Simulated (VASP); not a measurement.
# BeAu: cell size against the level of theory

How close do the usual functionals, with and without dispersion, come to the cell of BeAu? The levels: LDA, PBEsol, r2SCAN, r2SCAN + rVV10, SCAN and PBEsol + D3(BJ). The start is a cell from a database of measured crystal structures.

Main program and level: VASP 6.6.1; LDA; plane waves and PAW (Be, Au), in the first sound run; inputs show where later runs differ.

The database entry behind the starting cell is an old determination (1947), so it need not match the best structure at ambient conditions.

**1. Starting point**

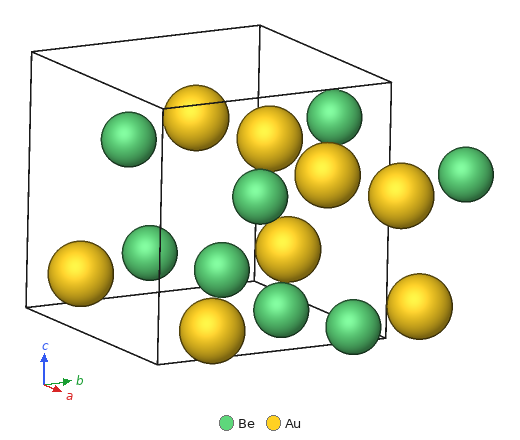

Start, viewed slightly off an axis; beryllium green, gold yellow. 2×1×1 cells are drawn.

**2. Relaxation with LDA**

The start need not lie at this functional's minimum. ISIF = 3 frees volume, shape and positions, and EDIFFG sets the threshold on forces and stress at which the search stops. LDA, the lowest rung, knows the local density alone.

File INCAR:

```
SYSTEM = BeAu
PREC = Accurate
ENCUT = 520
EDIFF = 1E-06
NELM = 100
ISMEAR = -1
SIGMA = 0.05
LREAL = .FALSE.
ALGO = Normal
GGA = CA
NBANDS = 34
LASPH = .TRUE.
LORBIT = 11
LWAVE = .FALSE.
LCHARG = .FALSE.
KPAR = 8
IBRION = 2
NSW = 60
ISIF = 3
EDIFFG = -0.01
```

File POSCAR:

```
BeAu
1.0
    4.6680000000      0.0000000000      0.0000000000
    0.0000000000      4.6680000000      0.0000000000
    0.0000000000      0.0000000000      4.6680000000
Be Au
4 4
Direct
    0.8440000000      0.8440000000      0.8440000000
    0.6560000000      0.1560000000      0.3440000000
    0.3440000000      0.6560000000      0.1560000000
    0.1560000000      0.3440000000      0.6560000000
    0.1500000000      0.1500000000      0.1500000000
    0.3500000000      0.8500000000      0.6500000000
    0.6500000000      0.3500000000      0.8500000000
    0.8500000000      0.6500000000      0.3500000000
```

File KPOINTS:

```
Automatic mesh
0
Gamma
5 5 5
0 0 0
```

PAW data sets: Be and Au (PBE family, release 64).

Launch:

```
$ mpirun -np 8 vasp_std
```

The program printed:

```text
[banner, memory and clock lines left out]
running    8 mpi-ranks, on    1 nodes
 distrk:  each k-point on    1 cores,    8 groups
 distr:  one band on    1 cores,    1 groups

 POSCAR found type information on POSCAR BeAu
 POSCAR found :  2 types and       8 ions
|                                                                             |
|           W    W    AA    RRRRR   N    N  II  N    N   GGGG   !!!           |
|           W    W   A  A   R    R  NN   N  II  NN   N  G    G  !!!           |
|           W    W  A    A  R    R  N N  N  II  N N  N  G       !!!           |
|           W WW W  AAAAAA  RRRRR   N  N N  II  N  N N  G  GGG   !            |
|           WW  WW  A    A  R   R   N   NN  II  N   NN  G    G                |
|           W    W  A    A  R    R  N    N  II  N    N   GGGG   !!!           |
|                                                                             |
|     For optimal performance we recommend to set                             |
|       NCORE = 2 up to number-of-cores-per-socket                            |
|     NCORE specifies how many cores store one orbital (NPAR=cpu/NCORE).      |
|     This setting can greatly improve the performance of VASP for DFT.       |
|     The default, NCORE=1 might be grossly inefficient on modern             |
|     multi-core architectures or massively parallel machines. Do your        |
|     Unfortunately you need to use the default for GW and RPA                |
|     calculations (for HF NCORE is supported but not extensively tested      |
|     yet).                                                                   |
|                                                                             |

|                                                                             |
|               ----> ADVICE to this user running VASP <----                  |
|                                                                             |
|     You enforced a specific xc type in the INCAR file but a different       |
|     [... a line on the potential file left out ...]
|     I HOPE YOU KNOW WHAT YOU ARE DOING!                                     |
|                                                                             |

 LDA part: xc-table for (Slater(with rela. corr.)+CA(PZ))
 , standard interpolation
 POSCAR, INCAR and KPOINTS ok, starting setup
 FFT: planning ... GRIDC
 FFT: planning ... GRID_SOFT
 FFT: planning ... GRID
 WAVECAR not read
 entering main loop
       N       E                     dE             d eps       ncg     rms          rms(c)
DAV:   1     0.274159277028E+03    0.27416E+03   -0.25317E+04   748   0.144E+03
DAV:   2    -0.306994498285E+02   -0.30486E+03   -0.29212E+03   792   0.303E+02
DAV:   3    -0.423955328353E+02   -0.11696E+02   -0.11420E+02   942   0.620E+01
DAV:   4    -0.425955788136E+02   -0.20005E+00   -0.19946E+00   904   0.906E+00
DAV:   5    -0.425992159994E+02   -0.36372E-02   -0.36323E-02   952   0.115E+00    0.227E+01
DAV:   6    -0.366339440556E+02    0.59653E+01   -0.26618E+01   872   0.344E+01    0.108E+01
DAV:   7    -0.365285398951E+02    0.10540E+00   -0.94461E-01   848   0.633E+00    0.569E+00
DAV:   8    -0.364592113938E+02    0.69329E-01   -0.36652E-02   900   0.929E-01    0.679E-01
DAV:   9    -0.364563142917E+02    0.28971E-02   -0.65735E-03   912   0.569E-01    0.145E-01
DAV:  10    -0.364563564856E+02   -0.42194E-04   -0.35665E-04   894   0.104E-01    0.980E-02
DAV:  11    -0.364563340251E+02    0.22460E-04   -0.20126E-05   896   0.309E-02    0.810E-03
DAV:  12    -0.364563338696E+02    0.15548E-06   -0.15650E-06   596   0.649E-03
   1 F= -.36456334E+02 E0= -.36444261E+02  d E =-.364563E+02
 curvature:   0.00 expect dE= 0.000E+00 dE for cont linesearch  0.000E+00
 trial: gam= 0.00000 g(F)=  0.945E-03 g(S)=  0.122E+00 ort = 0.000E+00 (trialstep = 0.100E+01)
 search vector abs. value=  0.123E+00
 bond charge predicted
       N       E                     dE             d eps       ncg     rms          rms(c)
DAV:   1    -0.378858554448E+02   -0.14295E+01   -0.21535E+01   760   0.334E+01    0.716E+00
DAV:   2    -0.364790697300E+02    0.14068E+01   -0.49978E+00   754   0.165E+01    0.220E+00
DAV:   3    -0.364677151301E+02    0.11355E-01   -0.12226E-01   852   0.197E+00    0.136E+00
DAV:   4    -0.364597681938E+02    0.79469E-02   -0.39070E-02   828   0.737E-01    0.130E-01
DAV:   5    -0.364589984289E+02    0.76976E-03   -0.30116E-03   918   0.369E-01    0.103E-01
DAV:   6    -0.364590301760E+02   -0.31747E-04   -0.27694E-04   842   0.922E-02    0.399E-02
DAV:   7    -0.364590163470E+02    0.13829E-04   -0.24359E-05   892   0.237E-02    0.547E-03
DAV:   8    -0.364590170453E+02   -0.69829E-06   -0.67761E-07   584   0.508E-03
   2 F= -.36459017E+02 E0= -.36446546E+02  d E =-.268318E-02
[... from here on, the cycles between the ionic steps are left out ...]
   3 F= -.36488727E+02 E0= -.36476472E+02  d E =-.323933E-01
   4 F= -.36488719E+02 E0= -.36476459E+02  d E =-.323847E-01
   5 F= -.36490359E+02 E0= -.36478078E+02  d E =-.164027E-02
   6 F= -.36493376E+02 E0= -.36481035E+02  d E =-.465701E-02
   7 F= -.36490407E+02 E0= -.36477956E+02  d E =-.168811E-02
   8 F= -.36493784E+02 E0= -.36481417E+02  d E =-.506513E-02
   9 F= -.36493784E+02 E0= -.36481414E+02  d E =-.506503E-02
  10 F= -.36493793E+02 E0= -.36481447E+02  d E =-.917132E-05
  11 F= -.36493889E+02 E0= -.36481531E+02  d E =-.104999E-03
 curvature:  -0.47 expect dE=-0.824E-04 dE for cont linesearch -0.815E-06
 trial: gam= 0.83141 g(F)=  0.693E-04 g(S)=  0.106E-03 ort =-0.206E-04 (trialstep = 0.124E+01)
 search vector abs. value=  0.310E-03
 bond charge predicted
       N       E                     dE             d eps       ncg     rms          rms(c)
DAV:   1    -0.364940195040E+02   -0.13026E-03   -0.59800E-02   752   0.108E+00    0.431E-02
DAV:   2    -0.364940267210E+02   -0.72169E-05   -0.67541E-04   960   0.171E-01    0.188E-02
DAV:   3    -0.364940189862E+02    0.77348E-05   -0.19524E-05   880   0.271E-02    0.105E-02
DAV:   4    -0.364940160640E+02    0.29222E-05   -0.14481E-05   912   0.174E-02    0.255E-03
DAV:   5    -0.364940159626E+02    0.10133E-06   -0.87933E-07   450   0.512E-03
  12 F= -.36494016E+02 E0= -.36481672E+02  d E =-.127333E-03
 trial-energy change:   -0.000127  1 .order   -0.000131   -0.000196   -0.000067
 step:   2.1940(harm=  1.8755)  dis= 0.00187  next Energy=   -36.494040 (dE=-0.151E-03)
 reached required accuracy - stopping structural energy minimisation
```

The job ended after 70 s (8 MPI ranks of AMD EPYC 7R43, shared host; peak memory 1.6 GiB).

The logs omit lines about the potential files and the build; timing stands in the text.

From OUTCAR (step 2):

```text
ion  position               nearest neighbor table
   1  0.844  0.844  0.844-   5 2.47   6 2.48   7 2.48   8 2.48   7 2.53   8 2.53   6 2.53
   2  0.656  0.156  0.344-   6 2.47   5 2.48   7 2.48   8 2.48   7 2.53   8 2.53   5 2.53
   3  0.344  0.656  0.156-   7 2.47   6 2.48   5 2.48   8 2.48   8 2.53   6 2.53   5 2.53
   4  0.156  0.344  0.656-   8 2.47   6 2.48   7 2.48   5 2.48   6 2.53   5 2.53   7 2.53
   5  0.150  0.150  0.150-   1 2.47   2 2.48   3 2.48   4 2.48   3 2.53   4 2.53   2 2.53   6 2.88
                             7 2.88   8 2.88   6 2.88   8 2.88   7 2.88
   6  0.350  0.850  0.650-   2 2.47   1 2.48   3 2.48   4 2.48   3 2.53   4 2.53   1 2.53   8 2.88
                             5 2.88   5 2.88   7 2.88   7 2.88   8 2.88
   7  0.650  0.350  0.850-   3 2.47   2 2.48   1 2.48   4 2.48   4 2.53   2 2.53   1 2.53   8 2.88
                             5 2.88   8 2.88   6 2.88   6 2.88   5 2.88
   8  0.850  0.650  0.350-   4 2.47   2 2.48   3 2.48   1 2.48   2 2.53   1 2.53   3 2.53   7 2.88
                             5 2.88   7 2.88   5 2.88   6 2.88   6 2.88

  LATTYP: Found a simple cubic cell.
 ALAT       =     4.6680000000

 Subroutine GETGRP returns: Found 12 space group operations
 (whereof  3 operations were pure point group operations)

The static configuration has the point symmetry C_3 .
 The point group associated with its full space group is T   .

 Found     11 irreducible k-points:

   k-points           NKPTS =     11   k-points in BZ     NKDIM =     11   number of bands    NBANDS=     34

   dimension x,y,z NGX =    36 NGY =   36 NGZ =   36
   dimension x,y,z NGXF=    72 NGYF=   72 NGZF=   72

   ENCUT  =  520.0 eV  38.22 Ry    6.18 a.u.   8.68  8.68  8.68*2*pi/ulx,y,z

   NELECT =      52.0000    total number of electrons

 k-points in reciprocal lattice and weights: Automatic mesh
   0.00000000  0.00000000  0.00000000       0.008
   0.20000000  0.00000000  0.00000000       0.048
   0.40000000  0.00000000  0.00000000       0.048
   0.20000000  0.20000000  0.00000000       0.096
   0.40000000  0.20000000  0.00000000       0.096
  -0.20000000  0.40000000  0.00000000       0.096
   0.40000000  0.40000000  0.00000000       0.096
   0.20000000  0.20000000  0.20000000       0.064
   0.40000000  0.20000000  0.20000000       0.192
   0.40000000  0.40000000  0.20000000       0.192
   0.40000000  0.40000000  0.40000000       0.064

 average (electrostatic) potential at core
       1 -31.0639       2 -31.0639       3 -31.0639       4 -31.0639       5 -65.3874
       6 -65.3874       7 -65.3874       8 -65.3874

 E-fermi :   9.1254

 k-point     1 :       0.0000    0.0000    0.0000
  band No.  band energies     occupation
    ...
     23       6.7976      2.00000
     24       6.7976      2.00000
     25       8.7836      1.99785
     26       8.7836      1.99785
     27       8.7836      1.99785
     28      13.5886      0.00000
     29      13.5886      0.00000
     30      13.9172      0.00000
     31      13.9172      0.00000
     32      13.9172      0.00000
    ...

 k-point     2 :       0.2000    0.0000    0.0000
  band No.  band energies     occupation
    ...
     22       5.7636      2.00000
     23       6.8547      2.00000
     24       7.4984      2.00000
     25       8.3607      2.00000
     26       8.5929      1.99995
     27      10.5076      0.00000
     28      12.4173      0.00000
     29      12.4893      0.00000
     30      12.7519      0.00000
     31      13.2935      0.00000
    ...

 k-point     3 :       0.4000    0.0000    0.0000
  band No.  band energies     occupation
    ...
     22       5.7886      2.00000
     23       7.2273      2.00000
     24       7.2550      2.00000
     25       8.4168      2.00000
     26       8.9102      1.97332
     27      10.0906      0.00000
     28      10.8694      0.00000
     29      12.2162      0.00000
     30      12.2987      0.00000
     31      14.3916      0.00000
    ...

  Total       -0.0417892     -0.0417892     -0.0417892      0.0000000      0.0000000      0.0000000
  in kB       -0.6749714     -0.6749714     -0.6749714      0.0000000      0.0000000      0.0000000
  external PRESSURE =      -0.6749714 kB  Pullay stress =       0.0000000 kB

  energy-cutoff  :      520.00
  volume of cell :       99.19
      direct lattice vectors                 reciprocal lattice vectors
     4.629098601 -0.000000000  0.000000000     0.216024779  0.000000000  0.000000000
    -0.000000000  4.629098601  0.000000000     0.000000000  0.216024779  0.000000000
    -0.000000000 -0.000000000  4.629098601    -0.000000000 -0.000000000  0.216024779

 POSITION                                       TOTAL-FORCE (eV/Angst)
 -----------------------------------------------------------------------------------
      3.91395      3.91395      3.91395        -0.003081     -0.003081     -0.003081
      3.02970      0.71515      1.59940         0.003081      0.003081     -0.003081
      1.59940      3.02970      0.71515        -0.003081      0.003081      0.003081
      0.71515      1.59940      3.02970         0.003081     -0.003081      0.003081
      0.70881      0.70881      0.70881         0.001594      0.001594      0.001594
      1.60574      3.92029      3.02336        -0.001594     -0.001594      0.001594
      3.02336      1.60574      3.92029         0.001594     -0.001594     -0.001594
      3.92029      3.02336      1.60574        -0.001594      0.001594     -0.001594
 -----------------------------------------------------------------------------------
    total drift:                               -0.000000     -0.000000     -0.000000

  FREE ENERGIE OF THE ION-ELECTRON SYSTEM (eV)
  ---------------------------------------------------
  free  energy   TOTEN  =       -36.4940159626 eV

  energy  without entropy=      -36.4693278781  energy(sigma->0) =      -36.48167192

 reached required accuracy - stopping structural energy minimisation

 total charge
# of ion       s       p       d       tot
------------------------------------------
    1        0.364   0.566   0.000   0.930
    2        0.364   0.566   0.000   0.930
    3        0.364   0.566   0.000   0.930
    4        0.364   0.566   0.000   0.930
    5        0.657   0.586   8.637   9.880
    6        0.657   0.586   8.637   9.880
    7        0.657   0.586   8.637   9.880
    8        0.657   0.586   8.637   9.880
--------------------------------------------------
tot          4.086   4.605  34.547  43.238

[... 3 further parts left out ...]
```

CONTCAR:

```
BeAu
   1.00000000000000
     4.6290986008802379   -0.0000000000000000    0.0000000000000000
    -0.0000000000000000    4.6290986008802379    0.0000000000000000
    -0.0000000000000000   -0.0000000000000000    4.6290986008802379
  Be              Au
     4     4
Direct
     0.8455107923686651    0.8455107923686651    0.8455107923686651
     0.6544892076313349    0.1544892076313350    0.3455107923686651
     0.3455107923686651    0.6544892076313349    0.1544892076313350
     0.1544892076313350    0.3455107923686651    0.6544892076313349
     0.1531202673603608    0.1531202673603608    0.1531202673603608
     0.3468797326396392    0.8468797326396392    0.6531202673603608
     0.6531202673603608    0.3468797326396392    0.8468797326396392
     0.8468797326396392    0.6531202673603608    0.3468797326396392
```

The k-mesh is coarse for a metal. The PAW data sets were made with PBE, though LDA sets exist; this is a small mismatch. The run keeps the 12 symmetry operations of its start, so it cannot find a distortion of lower symmetry.

Relaxation path:

```csv
step,energy less that of the first step (eV),largest force (eV/Å),pressure (GPa),volume (Å³)
1,0.0000,0.0542,-4.09,101.72
2,-0.0027,0.1161,4.39,97.01
3,-0.0324,0.0845,0.02,99.27
4,-0.0324,0.0853,0.08,99.22
5,-0.0340,0.0730,0.11,99.20
6,-0.0370,0.0345,0.12,99.13
7,-0.0341,0.0785,0.20,99.00
8,-0.0374,0.0193,0.12,99.10
9,-0.0374,0.0210,0.13,99.09
10,-0.0375,0.0128,-0.31,99.34
11,-0.0376,0.0168,-0.12,99.22
12,-0.0377,0.0053,-0.07,99.19
```

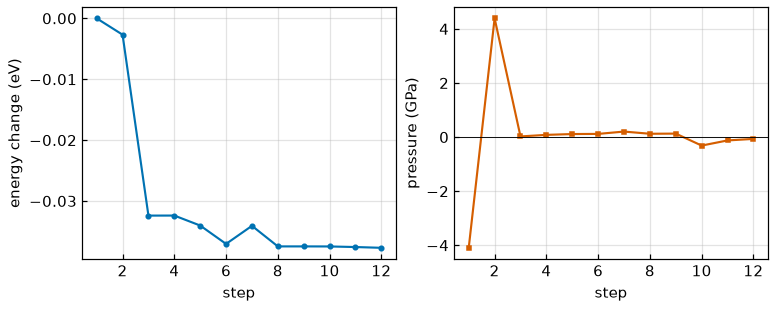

Energy and pressure along the relaxation.

```csv
"conventional cell, symmetrised",before,after,change
a (Å),4.668,4.629,-0.8 %
b (Å),4.668,4.629,-0.8 %
c (Å),4.668,4.629,-0.8 %
volume (Å³/atom),12.71,12.40,-2.5 %
```

The atoms that moved most (Å, as changes of fractional coordinates times the final cell):

```csv
atom,dx,dy,dz,length
Au5,0.014,0.014,0.014,0.025
Au6,-0.014,-0.014,0.014,0.025
Au7,0.014,-0.014,-0.014,0.025
Au8,-0.014,0.014,-0.014,0.025
Be2,-0.007,-0.007,0.007,0.012
Be3,0.007,-0.007,-0.007,0.012
Be4,-0.007,0.007,-0.007,0.012
Be1,0.007,0.007,0.007,0.012
```

The relaxed structure:

```cif
data_structure
_symmetry_space_group_name_H-M 'P 1'
_symmetry_Int_Tables_number 1
_cell_length_a 4.6291
_cell_length_b 4.6291
_cell_length_c 4.6291
_cell_angle_alpha 90.000
_cell_angle_beta 90.000
_cell_angle_gamma 90.000
_cell_volume 99.19
loop_
_atom_site_label
_atom_site_type_symbol
_atom_site_fract_x
_atom_site_fract_y
_atom_site_fract_z
_atom_site_occupancy
Be1 Be 0.84551 0.84551 0.84551 1
Be2 Be 0.65449 0.15449 0.34551 1
Be3 Be 0.34551 0.65449 0.15449 1
Be4 Be 0.15449 0.34551 0.65449 1
Au5 Au 0.15312 0.15312 0.15312 1
Au6 Au 0.34688 0.84688 0.65312 1
Au7 Au 0.65312 0.34688 0.84688 1
Au8 Au 0.84688 0.65312 0.34688 1
```

This step gave:

* electrons: 52
* bands: 34
* irreducible k-points: 11
* symmetry operations: 12
* free energy (TOTEN): -36.49 eV
* energy at zero smearing: -36.48 eV
* Fermi energy: 9.125 eV
* pressure: -0.06750 GPa
* metallic: yes
* SCF cycles over all ionic steps: 76

It ends with a largest force of 0.005 eV/Å and a pressure of -0.07 GPa. The volume lies -2.5 % from that of the database's start, which holds the thermal and zero-point expansion of its experiment. The conventional cell has a = 4.629 Å.

(Continued in part 2 of 3.)

[Lines on the potential files, build, host, timing and source positions are cut from VASP's logs without a mark.]

[Logs are printed without paths, hosts, clocks, repeated set-up lines and the standing remarks that a program may print on its own settings, such as how far it seeks lower states.]

[Hosts, paths, dates, database ids (printed as entryN), source tags and the programs' standing remarks are cut or masked in the printed files.]

[A measured line is paired with the nearest computed mode of its activity, which favours agreement.]

[In band tables of VASP the shares of atoms and orbitals are scaled to a sum of 1 inside the atoms' spheres.]
